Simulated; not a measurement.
# InAs (F-43m): bands and screening cutoff converge together

Wanted: the G0W0 gap of InAs (F-43m) over a grid of bands and cutoffs.

Program: an electronic-structure code. Level of theory: G0W0 on r2SCAN, plane waves, PAW; PAW set soft_1. Results are calculated unless marked as measured.

The database entry behind the starting cell differs from later determinations by our own check (about 0.4 % short), so it need not match the best structure at ambient conditions.

## 1. The structure

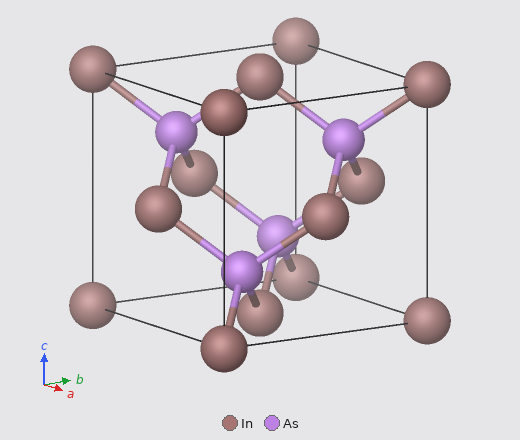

The starting structure, seen from a free direction (indium brown, arsenic purple). This picture shows the conventional cell, with its axes. Bonds to atoms that aren't drawn are left out. Some periodic images of atoms are drawn too.

The cell and positions come from the Crystallography Open Database and are kept as given unless a step says otherwise.

## 2. 44 empty bands, screening to 50 eV

G0W0 replaces the xc potential by the self-energy, built once from these orbitals. Only a window of levels is corrected, while the sums run over the empty bands that the input names. This step takes PAW set soft_1 files.

input.yaml reads:

```yaml
crystal:
  lattice:
    - [0.0, 3.018, 3.018]
    - [3.018, 0.0, 3.018]
    - [3.018, 3.018, 0.0]
  atoms:
    - { symbol: In, position: [0.0, 0.0, 0.0] }
    - { symbol: As, position: [0.25, 0.25, 0.25] }
kpoints:
  mp_grid: { grid: [4, 4, 4] }
hamiltonian:
  xc: r2scan
  pseudopotentials: { kind: paw, paw: { folder: soft_1 } }
scf:
  occupations: { method: fixed }
gw:
  n_empty_bands: 44
  ecut_chi: 50
  qp_bands: [v2, c2]
  qp_kpoints: band_edges
  screening: { model: contour_deformation }
```

Started as:

```
$ dft run input.yaml --threads 3 --pin off --max-ram 92160MiB --backend cuda --events-out ev --progress --plain --runs-dir out --devices 1 --max-vram 13GiB
```

Numbers of over 12 decimals in the logs are rounded to 6 here.

Log:

```text
GPUs: using 1 of 1 available (devices: 1).
Engine: dft, x86_64-unknown-linux-gnu
Pseudopotentials: kind: paw
Pseudopotential: In, paw, valence charge 13, recommended cutoff 500 eV (meta_gga), soft_1/In.paw
Pseudopotential: As, paw, valence charge 15, recommended cutoff 500 eV (meta_gga), soft_1/As.paw
Functional definition: r2SCAN
  parameter k0 = 0.174
  parameter k1 = 0.065
  parameter a1 = 4.9479
  exchange = r2scan_x(k0 = k0, k1 = k1, a1 = a1)
  correlation = r2scan_c
device memory: the entry about to start is reckoned to put 1.4 GiB on a device that reports 58.1 GiB free (of which the cap on the GPU budget leaves the run 13.0 GiB)
GPU FFT provider: cuFFT
GPU libraries: cuBLAS 13.8.2, cuFFT 12.4.0, cuSOLVER 12.3.4
Crystal: 2 atoms, lattice volume = 54.978 Å³
Basis set: ecut = 500 eV, 1411 PW (Γ), exchange–correlation on 128×128×128 points (64 copies of the dense FFT grid, shifted against one another)
Bands: 18, of which v1, the nominal top of the filled ones, is band 14 counted from 1 (13 counted from 0)
Symmetry: 24 space group operations
Space group: F-43m (ITA 216), of the structure as read, at distance tolerance 3.8e-5 Å
k-points: 8 of 64 (time reversal used)
Non-local potential: In, projectors of the file, l = 0: 2, l = 1: 2, l = 2: 2, l = 3: 1
Non-local potential: As, projectors of the file, l = 0: 2, l = 1: 2, l = 2: 3, l = 3: 1
PAW form: soft (Blöchl's): semilocal exchange-correlation on the pseudo side does not see the compensation charge
PAW frozen core: In, regenerated for the run's functional (the file was generated under x = pbe(κ = 0.804, μ = 0.219515), c = pbe(β = 0.066725))
PAW frozen core: As, regenerated for the run's functional (the file was generated under x = pbe(κ = 0.804, μ = 0.219515), c = pbe(β = 0.066725))
PAW one-centre angular grid: In, 590 points (default); XC on 160 Gauss nodes
PAW one-centre angular grid: As, 590 points (default); XC on 160 Gauss nodes
Initial density: superposition of atomic densities (chi_scale 0.1, normalization cell, long waves kept (reshape's long-wave potential 0.00 eV rms))
Initial wavefunctions: pseudopotential atomic-orbital guess
GPU buffer pool allocated for 32768 grid points (all kernels)
GPU transforms: local potential: pruned to the plane-wave sphere, on 30×32×32; band sums: pruned to the plane-wave sphere, on 32×32×32
Functional: x = r2scan, c = r2scan; τ floored in thin density (d = 2e-4 eV/Å³)
iter 1 solved again at ethr=1.93e-3 eV; its pass at ethr=3.10e-3 eV (dr2=5.40e-1 eV) is discarded
SCF iter   1: F=—  HF=-10477.102046 eV  |F-HF|=—  |Δ(HF+E_count)|=         —  Δρ=3.41e-2  dr2=5.41e-1  dr2_τ=1.33e-2  ethr=1.93e-3  ⟨swp⟩=1.0  Hψ=865  notcnv=0  defer=1
preconditioner: auto → none  [insulator: Δε(μ)=0.209 eV  Ē_g=15.547 eV  n_scr=14 (ndim 8)  ℏωp=21.2 eV  f_vac=0.007  ε∞_Penn≈2.9]
SCF iter   2: F=—  HF=-10477.099782 eV  |F-HF|=—  |Δ(HF+E_count)|=   2.26e-3  Δρ=1.60e-2  dr2=9.51e-2  dr2_τ=1.24e-3  ethr=1.93e-3  ⟨swp⟩=2.2  Hψ=188  notcnv=0  defer=12
SCF iter   3: F=—  HF=-10477.110776 eV  |F-HF|=—  |Δ(HF+E_count)|=   1.10e-2  Δρ=2.85e-3  dr2=7.13e-3  dr2_τ=1.83e-4  ethr=3.40e-4  ⟨swp⟩=2.2  Hψ=288  notcnv=0  defer=10
SCF iter   4: F=—  HF=-10477.107523 eV  |F-HF|=—  |Δ(HF+E_count)|=   3.25e-3  Δρ=8.68e-4  dr2=2.38e-4  dr2_τ=7.40e-6  ethr=2.55e-5  ⟨swp⟩=3.0  Hψ=293  notcnv=0  defer=12
SCF iter   5: F=—  HF=-10477.107568 eV  |F-HF|=—  |Δ(HF+E_count)|=   4.57e-5  Δρ=2.41e-4  dr2=1.09e-5  dr2_τ=4.27e-7  ethr=8.50e-7  ⟨swp⟩=2.0  Hψ=229  notcnv=0  defer=12
SCF iter   6: F=—  HF=-10477.107575 eV  |F-HF|=—  |Δ(HF+E_count)|=   6.87e-6  Δρ=7.36e-5  dr2=1.26e-6  dr2_τ=3.78e-8  ethr=3.91e-8  ⟨swp⟩=2.0  Hψ=253  notcnv=0  defer=2
SCF iter   7: F=-10477.107576 eV  HF=-10477.107576 eV  |F-HF|=5.66e-9  |Δ(HF+E_count)|=   4.50e-7  Δρ=3.68e-6  dr2=9.77e-9  dr2_τ=1.65e-10  ethr=3.57e-10  ⟨swp⟩=3.8  Hψ=596  notcnv=0
SCF 1 converged in 7 iterations: F = -10477.107576 eV  dr2 = 9.77e-9
[...]
NSCF: frozen V_eff on 8 k-points
G₀W₀ screening: q 1/8
[... further progress lines ...]
device memory: the entry about to start is reckoned to put 0.4 GiB on a device that reports 55.1 GiB free (of which the cap on the GPU budget leaves the run 13.0 GiB)
NSCF: frozen V_eff on 1 k-points
SCF converged after 7 iterations
Free energy (F): -10477.107576 eV
Harris-Foulkes:  -10477.107576 eV  (|F-HF|=5.66e-9)
Internal energy: -10477.107576 eV  (E = F + TS)
E sigma→0 (E₀):  -10477.107576 eV
Fermi energy:    7.557064 eV
--- Per-component energies (eV) ---
  E_band       = -332.387901
  E_kinetic    = 317.405773
  E_local      = -3473.797385  (includes V_loc(G=0)·N_el)
  E_nonlocal   = -65.566012
  E_hartree    = 1732.281076
  E_xc         = -197.779900
  E_vxc        = -173.059860  (∫ρ·V_xc dr)
  E_paw        = -6261.359808  (= ΣΔE_a)
  E_vpaw       = -412.534622  (= ΣTr[D̂ρ^β])
  E_aug_tail   = -0.000058  (compensation charges beyond the density's cutoff)
  E_vtau       = 10.606481  (kinetic-family band-sum trace: ∫τ·v_τ [+ j·A + Jᵃ·Aᵃ] dr)
  E_ewald      = -2527.799418
  E_core_change = -0.491845  (= ΣΔE_core)
  E_smearing   = -0.000000  (= −TS)
  E_closure    = -0.000000  (closes the sum)
  Σ components = -10477.107576   (vs F -10477.107576, Δ=0.00e0)
--- Band table (eV; the first three rows and the last of 8) ---
  k-point 0: bands = [... 10 lower, -4.7703, 7.5571, 7.5571, 7.5571, 7.8228, 11.8155, 11.8155, 11.8155]
  k-point 1: bands = [... 10 lower, -4.1294, 3.8322, 6.9663, 6.9663, 9.1739, 12.5524, 12.5524, 13.1542]
  k-point 2: bands = [... 10 lower, -3.2090, 1.6370, 6.5300, 6.5300, 8.8763, 12.5889, 12.5889, 14.8279]
  k-point 7: bands = [... 10 lower, -2.5791, 1.7381, 4.4916, 4.5876, 12.1300, 12.1723, 13.0504, 14.0500]
--- G₀W₀: contour deformation, 8 samples at zero and on the imaginary axis and 2 off it, 64 q-points, 44 empty bands' worth ---
  eigenvalues of the whole cell's RPA ε∞ on this k-mesh (on a slab, of 1 + 4πα/V) = 605.3673, 605.3673, 605.3673; static W/v taken at q = 0 is 0.001652
  gw.qp_kpoints: band_edges: 5 of 8 stored k-points solved, in 1 pass; an edge of the gap read off the rows below is read off those points alone
    valence top: of the k-points left out ik 5 came nearest to being solved in a further pass, in band 14 (counted from 1, as in the quasiparticle table): it holds the edge there only if its correction is more favourable than any solved in that band by at least 1.082 eV; those differ by 0.201 eV
    conduction bottom: of the k-points left out ik 4 came nearest to being solved in a further pass, in band 15 (counted from 1, as in the quasiparticle table): it holds the edge there only if its correction is more favourable than any solved in that band by at least 1.837 eV; those differ by 0.480 eV
    ik  band        ε_KS         Σx   Σc(E_QP)       V_xc       Z   E_QP_lin       E_QP  E_QP is
     0    13      7.5571   -16.8734     1.7505   -15.3760  0.7627     7.8087     7.8102  root
     0    14      7.5571   -16.8734     1.7505   -15.3760  0.7627     7.8087     7.8102  root
     0    15      7.8228   -10.6532    -3.3409   -14.5023  0.7773     8.3396     8.3309  root
     0    16     11.8155    -7.3250    -3.9254   -11.5413  0.7617    12.1096    12.1064  root
     1    13      6.9663   -16.3700     1.8558   -14.7087  0.7587     7.1599     7.1609  root
     1    14      6.9663   -16.3700     1.8558   -14.7087  0.7587     7.1599     7.1609  root
     1    15      9.1739    -9.2138    -3.5004   -13.1335  0.7744     9.5991     9.5932  root
     1    16     12.5524    -7.3626    -4.0987   -11.7590  0.7574    12.8531    12.8500  root
     2    13      6.5300   -16.1849     2.0013   -14.3428  0.7545     6.6885     6.6892  root
     2    14      6.5300   -16.1849     2.0013   -14.3428  0.7545     6.6885     6.6892  root
     2    15      8.8763    -9.0529    -3.4805   -12.9168  0.7773     9.2644     9.2597  root
     2    16     12.5889    -6.9000    -4.1043   -11.2252  0.7536    12.8115    12.8098  root
     3    13      6.0778   -15.7324     2.0483   -13.7947  0.7490     6.1880     6.1883  root
     3    14      6.0778   -15.7324     2.0483   -13.7947  0.7490     6.1880     6.1883  root
     3    15     10.1100    -6.9954    -3.6429   -10.8256  0.7764    10.2984    10.2973  root
     3    16     10.6992    -8.8963    -3.7230   -13.0300  0.7644    11.1164    11.1099  root
     6    13      5.1384   -15.4171     2.3818   -13.0879  0.7356     5.1909     5.1910  root
     6    14      5.1384   -15.4171     2.3818   -13.0879  0.7356     5.1909     5.1910  root
     6    15      9.3504    -6.3392    -3.5008    -9.8686  0.7822     9.3791     9.3790  root
     6    16      9.8953    -7.8771    -3.5954   -11.7409  0.7755    10.1659    10.1636  root
```

The job ended after 9.3 s (1 × NVIDIA H100 80GB HBM3 (shared by 6 runs) with 3 threads of AMD EPYC 7R13 (Zen 3), shared host; peak memory 1.1 GiB).

This step gave:

```yaml
bands_summed: 58
rpa_eps_infinity_on_this_mesh_eigenvalues: 605.4, 605.4, 605.4
plane_waves_in_the_screening_matrix: 59
q_points_in_the_mesh: 64
g0w0_gap_on_the_mesh: 0.5207 eV
k_of_the_valence_top: 0, 0, 0
k_of_the_conduction_bottom: 0, 0, 0
starting_gap_on_the_mesh: 0.2657 eV
z_at_the_valence_top: 0.7627
z_at_the_conduction_bottom: 0.7773
least_direct_g0w0_gap_on_the_computed_points: 0.5207 eV
```

The gap on the mesh goes from 0.27 eV to 0.52 eV, a correction of +0.25 eV. Between the two edge states, bare exchange in place of the xc potential would open the gap by 5.35 eV, and correlation takes back 5.09 eV.

## 3. 229 empty bands, screening to 50 eV

Changes to input.yaml since step 2:

```diff
@@ -16,3 +16,3 @@
 gw:
-  n_empty_bands: 44
+  n_empty_bands: 229
   ecut_chi: 50
```

Log:

```text
GPUs: using 1 of 1 available (devices: 1).
[...]
GPU FFT provider: cuFFT
GPU libraries: cuBLAS 13.8.2, cuFFT 12.4.0, cuSOLVER 12.3.4
Crystal: 2 atoms, lattice volume = 54.978 Å³
Basis set: ecut = 500 eV, 1411 PW (Γ), exchange–correlation on 128×128×128 points (64 copies of the dense FFT grid, shifted against one another)
Bands: 18, of which v1, the nominal top of the filled ones, is band 14 counted from 1 (13 counted from 0)
[...]
1    16     12.5524    -7.3626    -4.3503   -11.7590  0.7584    12.5985    12.5984  root
[...]
6    13      5.1384   -15.4171     2.2047   -13.0879  0.7359     5.0133     5.0138  root
     6    14      5.1384   -15.4171     2.2047   -13.0879  0.7359     5.0133     5.0138  root
     6    15      9.3504    -6.3392    -3.6940    -9.8686  0.7827     9.1865     9.1858  root
     6    16      9.8953    -7.8771    -3.8256   -11.7409  0.7757     9.9336     9.9335  root
[key lines of the parts left out:]
SCF converged after 7 iterations
Free energy (F): -10477.107576 eV
Fermi energy:    7.557064 eV
```

Elapsed: 12 s, on 1 × NVIDIA H100 80GB HBM3 (shared by 6 runs) with 3 threads; peak memory 1.2 GiB; 11 s of CPU time.

Numbers from this step:

```
bands summed                                 : 243
RPA ε∞ on this mesh (eigenvalues)            : 609.5, 609.5, 609.5
plane waves in the screening matrix          : 59
G0W0 gap on the mesh                         : 0.4907 eV
k of the valence top                         : 0, 0, 0
k of the conduction bottom                   : 0, 0, 0
starting gap on the mesh                     : 0.2657 eV
least direct G0W0 gap on the computed points : 0.4907 eV
```

Against the run with 4×4×4 mesh, 44 empty bands, screening to 50 eV, PAW set soft_1 files, the gap moves by −0.03 eV.

## 4. 124 empty bands, screening to 100 eV

Another rung: the empty bands reach about as high as the screening cutoff, so the two stay in balance.

Changes to input.yaml since step 3:

```diff
@@ -16,4 +16,4 @@
 gw:
-  n_empty_bands: 229
-  ecut_chi: 50
+  n_empty_bands: 124
+  ecut_chi: 100
   qp_bands: [v2, c2]
```

Log:

```text
GPUs: using 1 of 1 available (devices: 1).
[...]
GPU FFT provider: cuFFT
GPU libraries: cuBLAS 13.8.2, cuFFT 12.4.0, cuSOLVER 12.3.4
Crystal: 2 atoms, lattice volume = 54.978 Å³
Basis set: ecut = 500 eV, 1411 PW (Γ), exchange–correlation on 128×128×128 points (64 copies of the dense FFT grid, shifted against one another)
Bands: 18, of which v1, the nominal top of the filled ones, is band 14 counted from 1 (13 counted from 0)
[...]
1    16     12.5524    -7.3626    -4.3867   -11.7590  0.7565    12.5620    12.5620  root
[...]
6    13      5.1384   -15.4171     2.0809   -13.0879  0.7328     4.8876     4.8901  root
     6    14      5.1384   -15.4171     2.0809   -13.0879  0.7328     4.8876     4.8901  root
     6    15      9.3504    -6.3392    -3.6875    -9.8686  0.7819     9.1929     9.1923  root
     6    16      9.8953    -7.8771    -3.8663   -11.7409  0.7739     9.8928     9.8928  root
[key lines of the parts left out:]
SCF converged after 7 iterations
Free energy (F): -10477.107576 eV
Fermi energy:    7.557064 eV
```

It took 8.3 s on 1 × NVIDIA H100 80GB HBM3 (shared by 6 runs) with 3 threads; peak memory 1.2 GiB; 7 s of CPU time.

The G0W0 gap on the mesh is 0.517 eV.

## 5. 648 empty bands, screening to 100 eV

Changes to input.yaml since step 4:

```diff
@@ -16,3 +16,3 @@
 gw:
-  n_empty_bands: 124
+  n_empty_bands: 648
   ecut_chi: 100
```

Log:

```text
GPUs: using 1 of 1 available (devices: 1).
[...]
GPU FFT provider: cuFFT
GPU libraries: cuBLAS 13.8.2, cuFFT 12.4.0, cuSOLVER 12.3.4
Crystal: 2 atoms, lattice volume = 54.978 Å³
Basis set: ecut = 500 eV, 1411 PW (Γ), exchange–correlation on 128×128×128 points (64 copies of the dense FFT grid, shifted against one another)
Bands: 18, of which v1, the nominal top of the filled ones, is band 14 counted from 1 (13 counted from 0)
[...]
1    16     12.5524    -7.3626    -4.4918   -11.7590  0.7560    12.4573    12.4570  root
[...]
6    13      5.1384   -15.4171     1.9900   -13.0879  0.7333     4.7944     4.7991  root
     6    14      5.1384   -15.4171     1.9900   -13.0879  0.7333     4.7944     4.7991  root
     6    15      9.3504    -6.3392    -3.7672    -9.8686  0.7819     9.1141     9.1126  root
     6    16      9.8953    -7.8771    -3.9717   -11.7409  0.7740     9.7877     9.7873  root
[key lines of the parts left out:]
SCF converged after 7 iterations
Free energy (F): -10477.107576 eV
Fermi energy:    7.557064 eV
```

Wall time 17 s (1 × NVIDIA H100 80GB HBM3 (shared by 6 runs) with 3 threads); peak memory 1.6 GiB; 22 s of CPU time.

The G0W0 gap on the mesh is 0.475 eV.

## 6. 44 empty bands, screening to 150 eV

Changes to input.yaml since step 5:

```diff
@@ -16,4 +16,4 @@
 gw:
-  n_empty_bands: 648
-  ecut_chi: 100
+  n_empty_bands: 44
+  ecut_chi: 150
   qp_bands: [v2, c2]
```

Log:

```text
GPUs: using 1 of 1 available (devices: 1).
[...]
GPU FFT provider: cuFFT
GPU libraries: cuBLAS 13.8.2, cuFFT 12.4.0, cuSOLVER 12.3.4
Crystal: 2 atoms, lattice volume = 54.978 Å³
Basis set: ecut = 500 eV, 1411 PW (Γ), exchange–correlation on 128×128×128 points (64 copies of the dense FFT grid, shifted against one another)
Bands: 18, of which v1, the nominal top of the filled ones, is band 14 counted from 1 (13 counted from 0)
[...]
1    16     12.5524    -7.3626    -4.0904   -11.7590  0.7567    12.8616    12.8583  root
[...]
6    13      5.1384   -15.4171     2.3420   -13.0879  0.7332     5.1511     5.1511  root
     6    14      5.1384   -15.4171     2.3420   -13.0879  0.7332     5.1511     5.1511  root
     6    15      9.3504    -6.3392    -3.4725    -9.8686  0.7819     9.4074     9.4073  root
     6    16      9.8953    -7.8771    -3.5907   -11.7409  0.7744    10.1707    10.1684  root
[key lines of the parts left out:]
SCF converged after 7 iterations
Free energy (F): -10477.107576 eV
Fermi energy:    7.557064 eV
```

Wall time 8.4 s (1 × NVIDIA H100 80GB HBM3 (shared by 6 runs) with 3 threads); peak memory 1.2 GiB.

The G0W0 gap on the mesh is 0.538 eV.

## 7. 229 empty bands, screening to 150 eV

Changes to input.yaml since step 6:

```diff
@@ -16,3 +16,3 @@
 gw:
-  n_empty_bands: 44
+  n_empty_bands: 229
   ecut_chi: 150
```

Log:

```text
GPUs: using 1 of 1 available (devices: 1).
[...]
GPU FFT provider: cuFFT
GPU libraries: cuBLAS 13.8.2, cuFFT 12.4.0, cuSOLVER 12.3.4
Crystal: 2 atoms, lattice volume = 54.978 Å³
Basis set: ecut = 500 eV, 1411 PW (Γ), exchange–correlation on 128×128×128 points (64 copies of the dense FFT grid, shifted against one another)
Bands: 18, of which v1, the nominal top of the filled ones, is band 14 counted from 1 (13 counted from 0)
[...]
1    16     12.5524    -7.3626    -4.4773   -11.7590  0.7566    12.4717    12.4714  root
[...]
6    13      5.1384   -15.4171     1.9748   -13.0879  0.7324     4.7788     4.7840  root
     6    14      5.1384   -15.4171     1.9748   -13.0879  0.7324     4.7788     4.7840  root
     6    15      9.3504    -6.3392    -3.7550    -9.8686  0.7819     9.1261     9.1248  root
     6    16      9.8953    -7.8771    -3.9695   -11.7409  0.7736     9.7899     9.7895  root
[key lines of the parts left out:]
SCF converged after 7 iterations
Free energy (F): -10477.107576 eV
Fermi energy:    7.557064 eV
```

Run time: 11 s. Hardware: 1 × NVIDIA H100 80GB HBM3 (shared by 6 runs) with 3 threads; peak memory 1.3 GiB; 13 s of CPU time.

The G0W0 gap on the mesh is 0.473 eV.

## 8. 407 empty bands, screening to 220 eV

Changes to input.yaml since step 7:

```diff
@@ -16,4 +16,4 @@
 gw:
-  n_empty_bands: 229
-  ecut_chi: 150
+  n_empty_bands: 407
+  ecut_chi: 220
   qp_bands: [v2, c2]
```

Log:

```text
GPUs: using 1 of 1 available (devices: 1).
[...]
GPU FFT provider: cuFFT
GPU libraries: cuBLAS 13.8.2, cuFFT 12.4.0, cuSOLVER 12.3.4
Crystal: 2 atoms, lattice volume = 54.978 Å³
Basis set: ecut = 500 eV, 1411 PW (Γ), exchange–correlation on 128×128×128 points (64 copies of the dense FFT grid, shifted against one another)
Bands: 18, of which v1, the nominal top of the filled ones, is band 14 counted from 1 (13 counted from 0)
[...]
1    16     12.5524    -7.3626    -4.5228   -11.7590  0.7554    12.4265    12.4260  root
[...]
6    13      5.1384   -15.4171     1.9172   -13.0879  0.7328     4.7189     4.7264  root
     6    14      5.1384   -15.4171     1.9172   -13.0879  0.7328     4.7189     4.7264  root
     6    15      9.3504    -6.3392    -3.7930    -9.8686  0.7815     9.0887     9.0868  root
     6    16      9.8953    -7.8771    -4.0287   -11.7409  0.7735     9.7311     9.7304  root
[key lines of the parts left out:]
SCF converged after 7 iterations
Free energy (F): -10477.107576 eV
Fermi energy:    7.557064 eV
```

Elapsed: 11 s, on 1 × NVIDIA H100 80GB HBM3 (shared by 6 runs) with 3 threads; peak memory 1.5 GiB.

The G0W0 gap on the mesh is 0.432 eV.

(Continued in part 2 of 2.)

[Paths, hosts, dates, memory and timing lines, banners, echoed tables and standing remarks are left out of the program output.]

[Logs are printed without paths, hosts, clocks, repeated set-up lines and the standing remarks that a program may print on its own settings, such as how far it seeks lower states.]

[Runs of the session that timed out or met a known fault of the program may be left out.]

[Cells called generated may have been cut or substituted from an entry of the Crystallography Open Database or the Materials Project.]

[Hosts, paths, dates, database ids (printed as entryN), source tags and the programs' standing remarks are cut or masked in the printed files.]
